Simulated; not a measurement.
**BPH (doublet): PBE, BLYP, r2SCAN, B97M-V, PBE0, B3LYP, wB97M-V, B2PLYP over vertical spin and charge gaps, def2-QZVPP**

Aim: run BPH (doublet) with these functionals over vertical spin and charge gaps, and hold them against the top wave-function level at the same points.

The runs use an electronic-structure code, Gaussian basis; def2-QZVPP, all electrons in the functionals, frozen cores in the correlation of double hybrids and RPA.

To be run: PBE, BLYP, r2SCAN, B97M-V, PBE0, B3LYP, wB97M-V, B2PLYP, at charge 0, doublet; charge 0, quartet; charge 1, singlet; charge 1, triplet.

2 further runs of the same task are left out: 2 set aside as unsound or not needed.

**1. The system**

The geometry is a PBE0/def2-TZVP stationary point (not a proven minimum).

3 atoms, charge 0, spin multiplicity 2.

Atoms are counted from 1 here; the program's logs count them from 0.

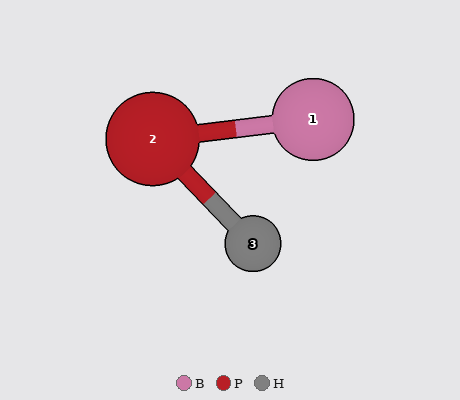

The structure; boron pink, phosphorus red, hydrogen grey; atoms are numbered from 1 in the order of the file.

No dispersion term is added; B97M-V, wB97M-V hold VV10 nonlocal correlation. B3LYP takes the VWN-RPA correlation.

The geometry shown and the zero of energy belong to the point charge 0, doublet. The yardstick, UCCSD(T), and other wave-function levels (R restricted, U unrestricted, valence and pair active spaces) come from earlier runs.

**2. PBE, charge 0, doublet**

in.yaml reads:

```yaml
crystal:
  periodic: [false, false, false]
  atoms:
    - {symbol: B, position_ang: [0.000000, -0.102293, 1.246822]}
    - {symbol: P, position_ang: [0.000000, -0.002182, -0.452581]}
    - {symbol: H, position_ang: [0.000000, 1.164234, 0.534513]}
basis:
  gaussian: {orbitals: "def2-QZVPP.json"}
magnetization: {spin_polarized: true, initial_magnetization: 1}
hamiltonian: {xc: {name: PBE}}
output: {orbitals: {seedname: orbitals}}
```

Started as:

```console
dft run in.yaml --threads 1 --pin off --events-out ev --progress --plain --max-ram 2393MiB
```

The program printed (excerpt; [...] marks lines left out):

```text
Functional definition: PBE
  name "PBE"
  cite "Perdew, Burke & Ernzerhof, Phys. Rev. Lett. 77, 3865 (1996) doi:10.1103/PhysRevLett.77.3865"
  parent pbe
[...]
601 factors; their error is unknown
[...]
mean field -9973.01996287 eV, -366.5017236798 hartree, gradient 1.6e-5 eV, S^2 0.761442; 0 other end points of the search recorded, 0 dependent functions left out
reference -9973.01999666 eV, -366.5017249215 hartree; 11, 10 occupied and 146, 147 virtual orbitals, 601 factors
Total energy: -9973.01999666 eV, -366.5017249215 hartree
```

Run time: 1.8 s. Hardware: 1 thread of Intel Xeon Platinum 8488C, shared host.

From the report: ⟨S²⟩ of the determinant 0.761 (pure doublet: 0.75).

**3. PBE, charge 0, quartet**

Changes to in.yaml since step 2:

```diff
@@ -8,3 +8,3 @@
   gaussian: {orbitals: "def2-QZVPP.json"}
-magnetization: {spin_polarized: true, initial_magnetization: 1}
+magnetization: {spin_polarized: true, initial_magnetization: 3}
 hamiltonian: {xc: {name: PBE}}
```

Same command.

The program printed (excerpt; [...] marks lines left out):

```text
Functional definition: PBE
  name "PBE"
  cite "Perdew, Burke & Ernzerhof, Phys. Rev. Lett. 77, 3865 (1996) doi:10.1103/PhysRevLett.77.3865"
  parent pbe
[...]
601 factors; their error is unknown
[...]
mean field -9969.79749463 eV, -366.3833001563 hartree, gradient 8.4e-6 eV, S^2 3.756938; 4 other end points of the search recorded, 0 dependent functions left out
reference -9969.79753358 eV, -366.3833015877 hartree; 12, 9 occupied and 145, 148 virtual orbitals, 601 factors
Total energy: -9969.79753358 eV, -366.3833015877 hartree
```

Run time: 8 s. Hardware: 1 thread of Intel Xeon Platinum 8488C, shared host; peak memory 0.29 GiB.

From the report: ⟨S²⟩ of the determinant 3.757 (pure quartet: 3.75).

From charge 0, doublet: +74.3 kcal/mol.

**4. PBE, charge 1, singlet**

Changes to in.yaml since step 3:

```diff
@@ -8,3 +8,4 @@
   gaussian: {orbitals: "def2-QZVPP.json"}
-magnetization: {spin_polarized: true, initial_magnetization: 3}
+total_charge: 1
+magnetization: {spin_polarized: true, initial_magnetization: 0}
 hamiltonian: {xc: {name: PBE}}
```

Same command.

The program printed (excerpt; [...] marks lines left out):

```text
Functional definition: PBE
  name "PBE"
  cite "Perdew, Burke & Ernzerhof, Phys. Rev. Lett. 77, 3865 (1996) doi:10.1103/PhysRevLett.77.3865"
  parent pbe
[...]
601 factors; their error is unknown
[...]
mean field -9963.17532869 eV, -366.1399400464 hartree, gradient 6.6e-6 eV, S^2 0.639801; 12 other end points of the search recorded, 0 dependent functions left out
reference -9963.17536478 eV, -366.1399413729 hartree; 10, 10 occupied and 147, 147 virtual orbitals, 601 factors
Total energy: -9963.17536478 eV, -366.1399413729 hartree
```

Run time: 16 s. Hardware: 1 thread of Intel Xeon Platinum 8488C, shared host; peak memory 0.31 GiB.

From the report: ⟨S²⟩ of the determinant 0.640 (pure singlet: 0.00). The determinant is far from a pure spin state, so its energy mixes those of several spin states (harmless only where they are near-degenerate, as at dissociation).

From charge 0, doublet: +227.0 kcal/mol.

**5. PBE, charge 1, triplet**

Changes to in.yaml since step 4:

```diff
@@ -9,3 +9,3 @@
 total_charge: 1
-magnetization: {spin_polarized: true, initial_magnetization: 0}
+magnetization: {spin_polarized: true, initial_magnetization: 2}
 hamiltonian: {xc: {name: PBE}}
```

Launched as before.

The program printed (excerpt; [...] marks lines left out):

```text
Functional definition: PBE
  name "PBE"
  cite "Perdew, Burke & Ernzerhof, Phys. Rev. Lett. 77, 3865 (1996) doi:10.1103/PhysRevLett.77.3865"
  parent pbe
[...]
601 factors; their error is unknown
[...]
mean field -9963.25374219 eV, -366.1428216896 hartree, gradient 1.8e-5 eV, S^2 2.004938; 0 other end points of the search recorded, 0 dependent functions left out
reference -9963.25378117 eV, -366.1428231219 hartree; 11, 9 occupied and 146, 148 virtual orbitals, 601 factors
Total energy: -9963.25378117 eV, -366.1428231219 hartree
```

Wall time 1.9 s (1 thread of Intel Xeon Platinum 8488C, shared host).

From the report: ⟨S²⟩ of the determinant 2.005 (pure triplet: 2.00).

From charge 0, doublet: +225.2 kcal/mol.

**6. BLYP, charge 0, doublet**

Changes to in.yaml since step 5:

```diff
@@ -8,5 +8,3 @@
   gaussian: {orbitals: "def2-QZVPP.json"}
-total_charge: 1
-magnetization: {spin_polarized: true, initial_magnetization: 2}
-hamiltonian: {xc: {name: PBE}}
-output: {orbitals: {seedname: orbitals}}
+magnetization: {spin_polarized: true, initial_magnetization: 1}
+hamiltonian: {xc: {name: BLYP}}
```

The command is unchanged.

The program printed (excerpt; [...] marks lines left out):

```text
Functional definition: BLYP
  name "BLYP"
  cite "Becke, Phys. Rev. A 38, 3098 (1988) doi:10.1103/PhysRevA.38.3098"
  cite "Lee, Yang & Parr, Phys. Rev. B 37, 785 (1988) doi:10.1103/PhysRevB.37.785"
[...]
601 factors; their error is unknown
[...]
mean field -9978.17884859 eV, -366.6913092331 hartree, gradient 1.8e-5 eV, S^2 0.757150; 3 other end points of the search recorded, 0 dependent functions left out
reference -9978.17910162 eV, -366.6913185318 hartree; 11, 10 occupied and 146, 147 virtual orbitals, 601 factors
Total energy: -9978.17910162 eV, -366.6913185318 hartree
```

Wall time 4.6 s (1 thread of Intel Xeon Platinum 8488C, shared host).

From the report: ⟨S²⟩ of the determinant 0.757 (pure doublet: 0.75).

**7. BLYP, charge 0, quartet**

Changes to in.yaml since step 6:

```diff
@@ -8,3 +8,3 @@
   gaussian: {orbitals: "def2-QZVPP.json"}
-magnetization: {spin_polarized: true, initial_magnetization: 1}
+magnetization: {spin_polarized: true, initial_magnetization: 3}
 hamiltonian: {xc: {name: BLYP}}
```

Launched as before.

The program printed (excerpt; [...] marks lines left out):

```text
Functional definition: BLYP
  name "BLYP"
  cite "Becke, Phys. Rev. A 38, 3098 (1988) doi:10.1103/PhysRevA.38.3098"
  cite "Lee, Yang & Parr, Phys. Rev. B 37, 785 (1988) doi:10.1103/PhysRevB.37.785"
[...]
601 factors; their error is unknown
[...]
mean field -9974.87699123 eV, -366.5699682133 hartree, gradient 3.2e-6 eV, S^2 3.755678; 4 other end points of the search recorded, 0 dependent functions left out
reference -9974.87725072 eV, -366.5699777492 hartree; 12, 9 occupied and 145, 148 virtual orbitals, 601 factors
Total energy: -9974.87725072 eV, -366.5699777492 hartree
```

Run time: 6.5 s. Hardware: 1 thread of Intel Xeon Platinum 8488C, shared host; peak memory 0.29 GiB.

From the report: ⟨S²⟩ of the determinant 3.756 (pure quartet: 3.75).

From charge 0, doublet: +76.1 kcal/mol.

**8. BLYP, charge 1, singlet**

Changes to in.yaml since step 7:

```diff
@@ -8,3 +8,4 @@
   gaussian: {orbitals: "def2-QZVPP.json"}
-magnetization: {spin_polarized: true, initial_magnetization: 3}
+total_charge: 1
+magnetization: {spin_polarized: true, initial_magnetization: 0}
 hamiltonian: {xc: {name: BLYP}}
```

Same command.

The program printed (excerpt; [...] marks lines left out):

```text
Functional definition: BLYP
  name "BLYP"
  cite "Becke, Phys. Rev. A 38, 3098 (1988) doi:10.1103/PhysRevA.38.3098"
  cite "Lee, Yang & Parr, Phys. Rev. B 37, 785 (1988) doi:10.1103/PhysRevB.37.785"
[...]
601 factors; their error is unknown
[...]
mean field -9968.52336942 eV, -366.3364769182 hartree, gradient 8.8e-6 eV, S^2 0.652413; 12 other end points of the search recorded, 0 dependent functions left out
reference -9968.52362924 eV, -366.3364864667 hartree; 10, 10 occupied and 147, 147 virtual orbitals, 601 factors
Total energy: -9968.52362924 eV, -366.3364864667 hartree
```

Run time: 17 s. Hardware: 1 thread of Intel Xeon Platinum 8488C, shared host; peak memory 0.31 GiB.

From the report: ⟨S²⟩ of the determinant 0.652 (pure singlet: 0.00). The determinant is far from a pure spin state, so its energy mixes those of several spin states (harmless only where they are near-degenerate, as at dissociation).

From charge 0, doublet: +222.7 kcal/mol.

**9. BLYP, charge 1, triplet**

Changes to in.yaml since step 8:

```diff
@@ -9,3 +9,3 @@
 total_charge: 1
-magnetization: {spin_polarized: true, initial_magnetization: 0}
+magnetization: {spin_polarized: true, initial_magnetization: 2}
 hamiltonian: {xc: {name: BLYP}}
```

Same command.

The program printed (excerpt; [...] marks lines left out):

```text
Functional definition: BLYP
  name "BLYP"
  cite "Becke, Phys. Rev. A 38, 3098 (1988) doi:10.1103/PhysRevA.38.3098"
  cite "Lee, Yang & Parr, Phys. Rev. B 37, 785 (1988) doi:10.1103/PhysRevB.37.785"
[...]
601 factors; their error is unknown
[...]
mean field -9968.56461983 eV, -366.3379928431 hartree, gradient 4.8e-5 eV, S^2 2.003609; 0 other end points of the search recorded, 0 dependent functions left out
reference -9968.56488634 eV, -366.3380026372 hartree; 11, 9 occupied and 146, 148 virtual orbitals, 601 factors
Total energy: -9968.56488634 eV, -366.3380026372 hartree
```

Run time: 2.8 s. Hardware: 1 thread of Intel Xeon Platinum 8488C, shared host.

From the report: ⟨S²⟩ of the determinant 2.004 (pure triplet: 2.00).

From charge 0, doublet: +221.7 kcal/mol.

**10. r2SCAN, charge 0, doublet**

Changes to in.yaml since step 9:

```diff
@@ -8,4 +8,3 @@
   gaussian: {orbitals: "def2-QZVPP.json"}
-total_charge: 1
-magnetization: {spin_polarized: true, initial_magnetization: 2}
-hamiltonian: {xc: {name: BLYP}}
+magnetization: {spin_polarized: true, initial_magnetization: 1}
+hamiltonian: {xc: {name: r2SCAN}}
```

Launched as before.

The program printed (excerpt; [...] marks lines left out):

```text
Functional definition: r2SCAN
  name "r2SCAN"
  cite "Furness, Kaplan, Ning, Perdew & Sun, J. Phys. Chem. Lett. 11, 8208 (2020) doi:10.1021/acs.jpclett.0c02405"
  cite "Furness, Kaplan, Ning, Perdew & Sun, J. Phys. Chem. Lett. 11, 9248 (2020) doi:10.1021/acs.jpclett.0c03077"
  parent r2scan
[...]
601 factors; their error is unknown
[...]
mean field -9977.25850429 eV, -366.6574872041 hartree, gradient 5.3e-5 eV, S^2 0.771417; 0 other end points of the search recorded, 0 dependent functions left out
reference -9977.25851828 eV, -366.6574877181 hartree; 11, 10 occupied and 146, 147 virtual orbitals, 601 factors
Total energy: -9977.25851828 eV, -366.6574877181 hartree
```

Run time: 3.8 s. Hardware: 1 thread of Intel Xeon Platinum 8488C, shared host.

From the report: ⟨S²⟩ of the determinant 0.771 (pure doublet: 0.75).

**11. r2SCAN, charge 0, quartet**

Changes to in.yaml since step 10:

```diff
@@ -8,3 +8,3 @@
   gaussian: {orbitals: "def2-QZVPP.json"}
-magnetization: {spin_polarized: true, initial_magnetization: 1}
+magnetization: {spin_polarized: true, initial_magnetization: 3}
 hamiltonian: {xc: {name: r2SCAN}}
```

Launched as before.

The program printed (excerpt; [...] marks lines left out):

```text
Functional definition: r2SCAN
  name "r2SCAN"
  cite "Furness, Kaplan, Ning, Perdew & Sun, J. Phys. Chem. Lett. 11, 8208 (2020) doi:10.1021/acs.jpclett.0c02405"
  cite "Furness, Kaplan, Ning, Perdew & Sun, J. Phys. Chem. Lett. 11, 9248 (2020) doi:10.1021/acs.jpclett.0c03077"
  parent r2scan
[...]
601 factors; their error is unknown
[...]
mean field -9974.13479342 eV, -366.5426929469 hartree, gradient 1.5e-6 eV, S^2 3.762609; 7 other end points of the search recorded, 0 dependent functions left out
reference -9974.13480923 eV, -366.5426935278 hartree; 12, 9 occupied and 145, 148 virtual orbitals, 601 factors
Total energy: -9974.13480923 eV, -366.5426935278 hartree
```

Wall time 16 s (1 thread of Intel Xeon Platinum 8488C, shared host); peak memory 0.31 GiB.

From the report: ⟨S²⟩ of the determinant 3.763 (pure quartet: 3.75).

From charge 0, doublet: +72.0 kcal/mol.

**12. r2SCAN, charge 1, singlet**

Changes to in.yaml since step 11:

```diff
@@ -8,3 +8,4 @@
   gaussian: {orbitals: "def2-QZVPP.json"}
-magnetization: {spin_polarized: true, initial_magnetization: 3}
+total_charge: 1
+magnetization: {spin_polarized: true, initial_magnetization: 0}
 hamiltonian: {xc: {name: r2SCAN}}
```

Same command.

The program printed (excerpt; [...] marks lines left out):

```text
Functional definition: r2SCAN
  name "r2SCAN"
  cite "Furness, Kaplan, Ning, Perdew & Sun, J. Phys. Chem. Lett. 11, 8208 (2020) doi:10.1021/acs.jpclett.0c02405"
  cite "Furness, Kaplan, Ning, Perdew & Sun, J. Phys. Chem. Lett. 11, 9248 (2020) doi:10.1021/acs.jpclett.0c03077"
  parent r2scan
[...]
601 factors; their error is unknown
[...]
mean field -9967.40063094 eV, -366.2952170401 hartree, gradient 2.5e-6 eV, S^2 1.018325; 8 other end points of the search recorded, 0 dependent functions left out
reference -9967.40064443 eV, -366.2952175362 hartree; 10, 10 occupied and 147, 147 virtual orbitals, 601 factors
Total energy: -9967.40064443 eV, -366.2952175362 hartree
```

Wall time 30 s (1 thread of Intel Xeon Platinum 8488C, shared host); peak memory 0.32 GiB.

From the report: ⟨S²⟩ of the determinant 1.018 (pure singlet: 0.00). The determinant is far from a pure spin state, so its energy mixes those of several spin states (harmless only where they are near-degenerate, as at dissociation).

From charge 0, doublet: +227.3 kcal/mol.

**13. r2SCAN, charge 1, triplet**

Changes to in.yaml since step 12:

```diff
@@ -9,3 +9,3 @@
 total_charge: 1
-magnetization: {spin_polarized: true, initial_magnetization: 0}
+magnetization: {spin_polarized: true, initial_magnetization: 2}
 hamiltonian: {xc: {name: r2SCAN}}
```

Same command.

The program printed (excerpt; [...] marks lines left out):

```text
Functional definition: r2SCAN
  name "r2SCAN"
  cite "Furness, Kaplan, Ning, Perdew & Sun, J. Phys. Chem. Lett. 11, 8208 (2020) doi:10.1021/acs.jpclett.0c02405"
  cite "Furness, Kaplan, Ning, Perdew & Sun, J. Phys. Chem. Lett. 11, 9248 (2020) doi:10.1021/acs.jpclett.0c03077"
  parent r2scan
[...]
601 factors; their error is unknown
[...]
mean field -9967.55862235 eV, -366.3010231175 hartree, gradient 8.6e-5 eV, S^2 2.009387; 0 other end points of the search recorded, 0 dependent functions left out
reference -9967.55863601 eV, -366.3010236195 hartree; 11, 9 occupied and 146, 148 virtual orbitals, 601 factors
Total energy: -9967.55863601 eV, -366.3010236195 hartree
```

Run time: 3.2 s. Hardware: 1 thread of Intel Xeon Platinum 8488C, shared host.

From the report: ⟨S²⟩ of the determinant 2.009 (pure triplet: 2.00).

From charge 0, doublet: +223.7 kcal/mol.

[end of part 1 of 3]
